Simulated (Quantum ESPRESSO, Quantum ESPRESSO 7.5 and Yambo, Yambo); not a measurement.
# CaS (Oldhamite): G0W0 with Yambo, start to end

Wanted: ground state, empty states, screening and self-energy for CaS (Oldhamite).

Calculated with Quantum ESPRESSO 7.5 and Yambo 5.3.0; PBE and many-body steps on it, plane waves.

The database entry behind the starting cell differs from later determinations by our own check (0.1 to 0.3 % short, probably kX units), so it need not match the best structure at ambient conditions.

## (1) Starting point

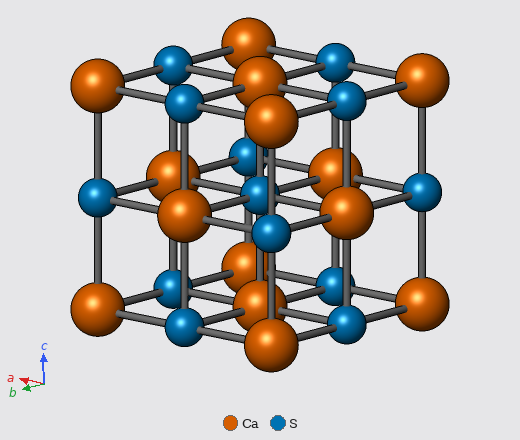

The cell as given, from a free direction (calcium orange, sulfur blue). This picture shows the conventional cell, with its axes. Some periodic images of atoms are drawn too.

The cell and positions come from the Crystallography Open Database and are kept as given unless a step says otherwise.

## (2) Ground state

This step: Quantum ESPRESSO 7.5; DFT, PBE, plane waves, norm-conserving pseudopotentials.

The ground-state density comes first.

The input, pw.in:

```
&control
  calculation = 'scf'
  prefix = 'x'
  outdir = 'o'
  pseudo_dir = 'pseudo'
/
&system
  ibrav = 0
  nat = 2
  ntyp = 2
  ecutwfc = 56.0
  nbnd = 13
  force_symmorphic = .true.
/
&electrons
  conv_thr = 1e-10
  electron_maxstep = 80
  mixing_beta = 0.5
/
ATOMIC_SPECIES
  Ca 40.078 Ca.upf
  S 32.06 S.upf
CELL_PARAMETERS angstrom
  -0.0000000000 2.8430000000 2.8430000000
  2.8430000000 0.0000000000 2.8430000000
  2.8430000000 2.8430000000 0.0000000000
ATOMIC_POSITIONS crystal
  Ca 0.0000000000 0.0000000000 0.0000000000
  S 0.5000000000 0.5000000000 0.5000000000
K_POINTS automatic
  6 6 6 0 0 0
```

The run is started by

```
OMP_NUM_THREADS=1 mpirun -n 4 pw.x -nk 4 -in pw.in > pw.out
```

The log of the run:

```text
Program PWSCF v.7.5 starts

     This program is part of the open-source Quantum ESPRESSO suite
     for quantum simulation of materials; please cite
         "P. Giannozzi et al., J. Phys.:Condens. Matter 21 395502 (2009);
         "P. Giannozzi et al., J. Phys.:Condens. Matter 29 465901 (2017);
         "P. Giannozzi et al., J. Chem. Phys. 152 154105 (2020);
     in publications or presentations arising from this work. More details at
     Message from routine setup:
     using ibrav=0 with symmetry is DISCOURAGED, use correct ibrav instead

     G-vector sticks info

     bravais-lattice index     =            0
     lattice parameter (alat)  =       7.5979  a.u.
     unit-cell volume          =     310.1396 (a.u.)^3
     number of atoms/cell      =            2
     number of atomic types    =            2
     number of electrons       =        16.00
     number of Kohn-Sham states=           13
     kinetic-energy cutoff     =      56.0000  Ry
     charge density cutoff     =     224.0000  Ry
     scf convergence threshold =      1.0E-10
     mixing beta               =       0.5000
     number of iterations used =            8  plain     mixing
     Exchange-correlation= PBE
                           (   1   4   3   4   0   0   0)

     celldm(1)=   7.597850  celldm(2)=   0.000000  celldm(3)=   0.000000
     celldm(4)=   0.000000  celldm(5)=   0.000000  celldm(6)=   0.000000

     crystal axes: (cart. coord. in units of alat)
               a(1) = (  -0.000000   0.707107   0.707107 )
               a(2) = (   0.707107   0.000000   0.707107 )
               a(3) = (   0.707107   0.707107   0.000000 )

     reciprocal axes: (cart. coord. in units 2 pi/alat)
               b(1) = ( -0.707107  0.707107  0.707107 )
               b(2) = (  0.707107 -0.707107  0.707107 )
               b(3) = (  0.707107  0.707107 -0.707107 )
     Pseudo is Norm-conserving + core correction, Zval = 10.0
     Generated using ONCVPSP code by D. R. Hamann
     Using radial grid of 1766 points,  6 beta functions with:
     Pseudo is Norm-conserving + core correction, Zval =  6.0
     Generated using ONCVPSP code by D. R. Hamann
     Using radial grid of 1146 points,  6 beta functions with:
     Ca               10.00    40.07800     Ca( 1.00)
     S                 6.00    32.06000     S ( 1.00)

     48 Sym. Ops., with inversion, found

   Cartesian axes

     site n.     atom                  positions (alat units)
         1        Ca     tau(   1) = (   0.0000000   0.0000000   0.0000000  )
         2        S      tau(   2) = (   0.7071068   0.7071068   0.7071068  )

     number of k points=    16
                       cart. coord. in units 2pi/alat
        k(    1) = (   0.0000000   0.0000000   0.0000000), wk =   0.0092593
        k(    2) = (   0.1178511   0.1178511  -0.1178511), wk =   0.0740741
        k(    3) = (   0.2357023   0.2357023  -0.2357023), wk =   0.0740741
        k(    4) = (  -0.3535534  -0.3535534   0.3535534), wk =   0.0370370
        k(    5) = (   0.2357023   0.0000000  -0.0000000), wk =   0.0555556
        k(    6) = (   0.3535534   0.1178511  -0.1178511), wk =   0.2222222
        k(    7) = (  -0.2357023  -0.4714045   0.4714045), wk =   0.2222222
        k(    8) = (  -0.1178511  -0.3535534   0.3535534), wk =   0.2222222
        k(    9) = (   0.0000000  -0.2357023   0.2357023), wk =   0.1111111
        k(   10) = (   0.4714045   0.0000000  -0.0000000), wk =   0.0555556
     [... 4 further rows ...]
        k(   15) = (  -0.1178511  -0.3535534   0.5892557), wk =   0.2222222
        k(   16) = (  -0.7071068   0.2357023   0.0000000), wk =   0.1111111

     Dense  grid:    17477 G-vectors     FFT dimensions: (  40,  40,  40)

     Initial potential from superposition of free atoms

     starting charge      15.9950, renormalised to      16.0000
     Starting wfcs are    9 randomized atomic wfcs +    4 random wfcs

     per-process dynamical memory:    18.8 Mb

     Self-consistent Calculation

     iteration #  1     ecut=    56.00 Ry     beta= 0.50

     Threshold (ethr) on eigenvalues was too large:
     Diagonalizing with lowered threshold

     total energy              =     -99.79978932 Ry
     estimated scf accuracy    <       0.07258616 Ry

     iteration #  2     ecut=    56.00 Ry     beta= 0.50

     total energy              =     -99.81481625 Ry
     estimated scf accuracy    <       0.00497535 Ry

     iteration #  3     ecut=    56.00 Ry     beta= 0.50

     total energy              =     -99.81598945 Ry
     estimated scf accuracy    <       0.00104418 Ry

     iteration #  4     ecut=    56.00 Ry     beta= 0.50

     total energy              =     -99.81605681 Ry
     estimated scf accuracy    <       0.00005535 Ry

     iteration #  5     ecut=    56.00 Ry     beta= 0.50

     total energy              =     -99.81607126 Ry
     estimated scf accuracy    <       0.00000612 Ry

     iteration #  6     ecut=    56.00 Ry     beta= 0.50

     total energy              =     -99.81607102 Ry
     estimated scf accuracy    <       0.00001055 Ry

     iteration #  7     ecut=    56.00 Ry     beta= 0.50

     total energy              =     -99.81607414 Ry
     estimated scf accuracy    <       0.00000083 Ry

     iteration #  8     ecut=    56.00 Ry     beta= 0.50

     total energy              =     -99.81607424 Ry
     estimated scf accuracy    <       0.00000005 Ry

     iteration #  9     ecut=    56.00 Ry     beta= 0.50

     total energy              =     -99.81607425 Ry
     estimated scf accuracy    <          1.2E-09 Ry

     iteration # 10     ecut=    56.00 Ry     beta= 0.50

     total energy              =     -99.81607425 Ry
     estimated scf accuracy    <          4.7E-10 Ry

     iteration # 11     ecut=    56.00 Ry     beta= 0.50

     End of self-consistent calculation

          k = 0.0000 0.0000 0.0000 (  2133 PWs)   bands (ev):

   -33.1249 -14.0988 -14.0988 -14.0988  -5.2458   6.0893   6.0893   6.0893
    10.2521  10.2521  10.2521  10.2720  10.8440

          k = 0.1179 0.1179-0.1179 (  2181 PWs)   bands (ev):

   -33.1226 -14.1423 -14.1022 -14.1022  -5.0593   5.0445   5.7210   5.7210
    10.2673  10.6413  10.6413  11.4965  11.5458

          k = 0.2357 0.2357-0.2357 (  2181 PWs)   bands (ev):

   -33.1168 -14.2267 -14.1088 -14.1088  -4.6546   3.5943   5.1591   5.1591
    10.6312  11.5725  11.5725  12.7799  13.0616

          k =-0.3536-0.3536 0.3536 (  2186 PWs)   bands (ev):

     [... further k-points ...]

     highest occupied, lowest unoccupied level (ev):     6.0893    8.4427

!    total energy              =     -99.81607425 Ry
     estimated scf accuracy    <          7.9E-11 Ry

     The total energy is the sum of the following terms:
     one-electron contribution =     -27.27861282 Ry
     hartree contribution      =      18.83742880 Ry
     xc contribution           =     -21.17382928 Ry
     ewald contribution        =     -70.20106095 Ry

     convergence has been achieved in  11 iterations

     XML data file, charge density, pseudopotentials, collected wavefunctions

=------------------------------------------------------------------------------=
   JOB DONE.
=------------------------------------------------------------------------------=
```

The job ended after 5.8 s (4 MPI ranks of Intel Xeon Platinum 8259CL at 2.50GHz (Skylake/Cascade Lake), shared host; peak memory 0.24 GiB).

This step gave:

| Item | Value |
| --- | --- |
| total energy | -1358.0669 eV |
| gap | 2.353 eV |
| k of the valence top | 0, 0, 0 |
| k of the conduction bottom | 0, -0.5, -0.5 |
| least direct gap | 3.162 eV |

The gap is indirect, with the least direct gap 0.81 eV higher.

## (3) Bands along the symmetry lines

The cheap functional maps the bands first; the places of the edges decide which points the dearer methods must see.

The input, pw.in:

```
&control
  calculation = 'bands'
  prefix = 'x'
  outdir = 'o'
  pseudo_dir = 'pseudo'
/
&system
  ibrav = 0
  nat = 2
  ntyp = 2
  ecutwfc = 56.0
  nbnd = 14
  force_symmorphic = .true.
/
&electrons
  conv_thr = 1e-9
  electron_maxstep = 80
  diago_full_acc = .true.
  diago_thr_init = 5e-6
/
ATOMIC_SPECIES
  Ca 40.078 Ca.upf
  S 32.06 S.upf
CELL_PARAMETERS angstrom
  -0.0000000000 2.8430000000 2.8430000000
  2.8430000000 0.0000000000 2.8430000000
  2.8430000000 2.8430000000 0.0000000000
ATOMIC_POSITIONS crystal
  Ca 0.0000000000 0.0000000000 0.0000000000
  S 0.5000000000 0.5000000000 0.5000000000
K_POINTS crystal
  50
  0.00000000 0.00000000 0.00000000 1
  0.06250000 0.00000000 0.06250000 1
  0.12500000 0.00000000 0.12500000 1
  0.18750000 0.00000000 0.18750000 1
  0.25000000 0.00000000 0.25000000 1
  0.31250000 0.00000000 0.31250000 1
  0.37500000 0.00000000 0.37500000 1
  0.43750000 0.00000000 0.43750000 1
  0.50000000 0.00000000 0.50000000 1
  0.51562500 0.03125000 0.51562500 1
  0.53125000 0.06250000 0.53125000 1
  0.54687500 0.09375000 0.54687500 1
  0.56250000 0.12500000 0.56250000 1
  0.57812500 0.15625000 0.57812500 1
  0.59375000 0.18750000 0.59375000 1
  0.60937500 0.21875000 0.60937500 1
  0.62500000 0.25000000 0.62500000 1
  0.37500000 0.37500000 0.75000000 1
  0.32812500 0.32812500 0.65625000 1
  0.28125000 0.28125000 0.56250000 1
  0.23437500 0.23437500 0.46875000 1
  0.18750000 0.18750000 0.37500000 1
  0.14062500 0.14062500 0.28125000 1
  0.09375000 0.09375000 0.18750000 1
  0.04687500 0.04687500 0.09375000 1
  0.00000000 0.00000000 0.00000000 1
  0.06250000 0.06250000 0.06250000 1
  0.12500000 0.12500000 0.12500000 1
  0.18750000 0.18750000 0.18750000 1
  0.25000000 0.25000000 0.25000000 1
  0.31250000 0.31250000 0.31250000 1
  0.37500000 0.37500000 0.37500000 1
  0.43750000 0.43750000 0.43750000 1
  0.50000000 0.50000000 0.50000000 1
  0.50000000 0.46875000 0.53125000 1
  0.50000000 0.43750000 0.56250000 1
  0.50000000 0.40625000 0.59375000 1
  0.50000000 0.37500000 0.62500000 1
  0.50000000 0.34375000 0.65625000 1
  0.50000000 0.31250000 0.68750000 1
  0.50000000 0.28125000 0.71875000 1
  0.50000000 0.25000000 0.75000000 1
  0.50000000 0.21875000 0.71875000 1
  0.50000000 0.18750000 0.68750000 1
  0.50000000 0.15625000 0.65625000 1
  0.50000000 0.12500000 0.62500000 1
  0.50000000 0.09375000 0.59375000 1
  0.50000000 0.06250000 0.56250000 1
  0.50000000 0.03125000 0.53125000 1
  0.50000000 0.00000000 0.50000000 1
```

The log of the run:

```text
[banner, memory and clock lines left out]
Program PWSCF v.7.5 starts

     Atomic positions and unit cell read from directory:
     o/x.save/

     Message from routine setup:
     using ibrav=0 with symmetry is DISCOURAGED, use correct ibrav instead

     G-vector sticks info

     bravais-lattice index     =            0
     lattice parameter (alat)  =       7.5979  a.u.
     unit-cell volume          =     310.1396 (a.u.)^3
     number of atoms/cell      =            2
     number of atomic types    =            2
     number of electrons       =        16.00
     number of Kohn-Sham states=           14
     kinetic-energy cutoff     =      56.0000  Ry
     charge density cutoff     =     224.0000  Ry
     Exchange-correlation= PBE
                           (   1   4   3   4   0   0   0)

     celldm(1)=   7.597850  celldm(2)=   0.000000  celldm(3)=   0.000000
     celldm(4)=   0.000000  celldm(5)=   0.000000  celldm(6)=   0.000000

     crystal axes: (cart. coord. in units of alat)
               a(1) = (  -0.000000   0.707107   0.707107 )
               a(2) = (   0.707107   0.000000   0.707107 )
               a(3) = (   0.707107   0.707107   0.000000 )

     reciprocal axes: (cart. coord. in units 2 pi/alat)
               b(1) = ( -0.707107  0.707107  0.707107 )
               b(2) = (  0.707107 -0.707107  0.707107 )
               b(3) = (  0.707107  0.707107 -0.707107 )
     Pseudo is Norm-conserving + core correction, Zval = 10.0
     Generated using ONCVPSP code by D. R. Hamann
     Using radial grid of 1766 points,  6 beta functions with:
     Pseudo is Norm-conserving + core correction, Zval =  6.0
     Generated using ONCVPSP code by D. R. Hamann
     Using radial grid of 1146 points,  6 beta functions with:
     Ca               10.00    40.07800     Ca( 1.00)
     S                 6.00    32.06000     S ( 1.00)

     48 Sym. Ops., with inversion, found

   Cartesian axes

     site n.     atom                  positions (alat units)
         1        Ca     tau(   1) = (   0.0000000   0.0000000   0.0000000  )
         2        S      tau(   2) = (   0.7071068   0.7071068   0.7071068  )

     number of k points=    50
                       cart. coord. in units 2pi/alat
        k(    1) = (   0.0000000   0.0000000   0.0000000), wk =   0.0400000
        k(    2) = (   0.0000000   0.0883883   0.0000000), wk =   0.0400000
        k(    3) = (   0.0000000   0.1767767   0.0000000), wk =   0.0400000
[...]
[... 38 further rows ...]
        k(   49) = (   0.0441942   0.7071068   0.0000000), wk =   0.0400000
        k(   50) = (   0.0000000   0.7071068   0.0000000), wk =   0.0400000

     Dense  grid:    17477 G-vectors     FFT dimensions: (  40,  40,  40)

     The potential is recalculated from file :
     o/x.save/charge-density

     Starting wfcs are    9 randomized atomic wfcs +    5 random wfcs

     Band Structure Calculation

     End of band structure calculation

          k = 0.0000 0.0000 0.0000 (  2133 PWs)   bands (ev):

   -33.1249 -14.0989 -14.0989 -14.0989  -5.2457   6.0894   6.0894   6.0894
    10.2521  10.2521  10.2521  10.2720  10.8440  10.8440

          k = 0.0000 0.0884 0.0000 (  2169 PWs)   bands (ev):

   -33.1249 -14.1054 -14.1008 -14.1008  -5.2091   5.8026   6.0320   6.0320
    10.1525  10.4031  10.4031  10.4581  10.8723  11.1384

          k = 0.0000 0.1768 0.0000 (  2173 PWs)   bands (ev):

   -33.1233 -14.1229 -14.1061 -14.1061  -5.1090   5.1927   5.8886   5.8886
     9.8912  10.7025  10.8148  10.8148  10.9549  12.0719

          k =-0.0000 0.2652 0.0000 (  2193 PWs)   bands (ev):

[...]
k = 0.0000 0.4419-0.0000 (  2185 PWs)   bands (ev):

[...]
k =-0.0000 0.5303 0.0000 (  2193 PWs)   bands (ev):

[...]
k = 0.0000 0.6187-0.0000 (  2200 PWs)   bands (ev):

[...]
k = 0.4640 0.4640-0.0000 (  2193 PWs)   bands (ev):

[...]
k = 0.3315 0.3315-0.0000 (  2197 PWs)   bands (ev):

[...]
k = 0.3094 0.7071-0.0000 (  2200 PWs)   bands (ev):

[...]
k = 0.2210 0.7071-0.0000 (  2196 PWs)   bands (ev):

[...]
k = 0.1768 0.7071-0.0000 (  2206 PWs)   bands (ev):

[...]
k = 0.0442 0.7071 0.0000 (  2208 PWs)   bands (ev):

   -33.1107 -14.2222 -14.1489 -14.1486  -4.6140   3.8124   5.2477   5.2490
     8.5005  11.7209  12.1888  12.8564  12.8687  12.8830

          k = 0.0000 0.7071 0.0000 (  2200 PWs)   bands (ev):

   -33.1107 -14.2229 -14.1482 -14.1482  -4.6184   3.8048   5.2803   5.2803
     8.4427  11.6895  12.1351  12.8757  12.8827  12.8827

     XML data file, pseudopotentials, collected wavefunctions
```

The job ended after 5.7 s (4 MPI ranks; peak memory 0.22 GiB; 22 s of CPU time).

This step gave:

```yaml
gap: 2.353 eV
k_of_the_valence_top: 0, 0, 0
k_of_the_conduction_bottom: 0.5, 0, 0.5
least_direct_gap: 3.162 eV
```

The gap is 2.353 eV, as in the run before at this level.

Electronic bands along the path, in eV, zero at the top of the highest filled band; v1 is the highest filled band, c1 the lowest empty one:

```
    point      v4     v3     v2     v1    c1    c2    c3    c4
        Γ  -11.34   0.00   0.00   0.00  4.16  4.16  4.16  4.18
        X  -10.71  -2.28  -0.81  -0.81  2.35  5.60  6.05  6.79
        U  -10.61  -2.04  -1.87  -1.02  3.68  6.31  6.43  6.44
jump to K  -10.61  -2.04  -1.87  -1.02  3.68  6.31  6.43  6.44
        Γ  -11.34   0.00   0.00   0.00  4.16  4.16  4.16  4.18
        L  -10.52  -3.10  -1.16  -1.16  5.23  6.07  6.20  6.20
        W  -10.59  -1.79  -1.79  -1.55  4.83  4.83  6.01  6.43
        X  -10.71  -2.28  -0.81  -0.81  2.35  5.60  6.05  6.79
```

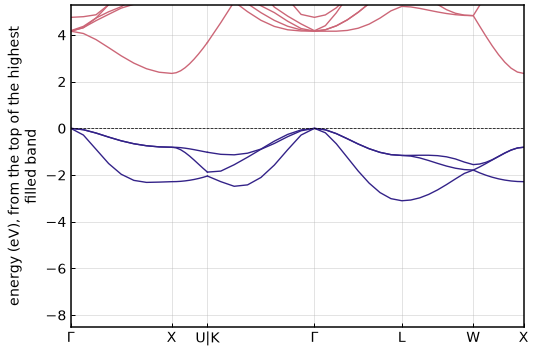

Electronic bands along the path; lines of filled and empty bands in two colours.

(Continued in part 2 of 3.)

[Paths, hosts, dates, memory and timing lines, banners, echoed tables and standing remarks are left out of the program output.]

[Logs are printed without paths, hosts, clocks, repeated set-up lines and the standing remarks that a program may print on its own settings, such as how far it seeks lower states.]

[Runs of the session that timed out or met a known fault of the program may be left out.]

[Hosts, paths, dates, database ids (printed as entryN), source tags and the programs' standing remarks are cut or masked in the printed files.]
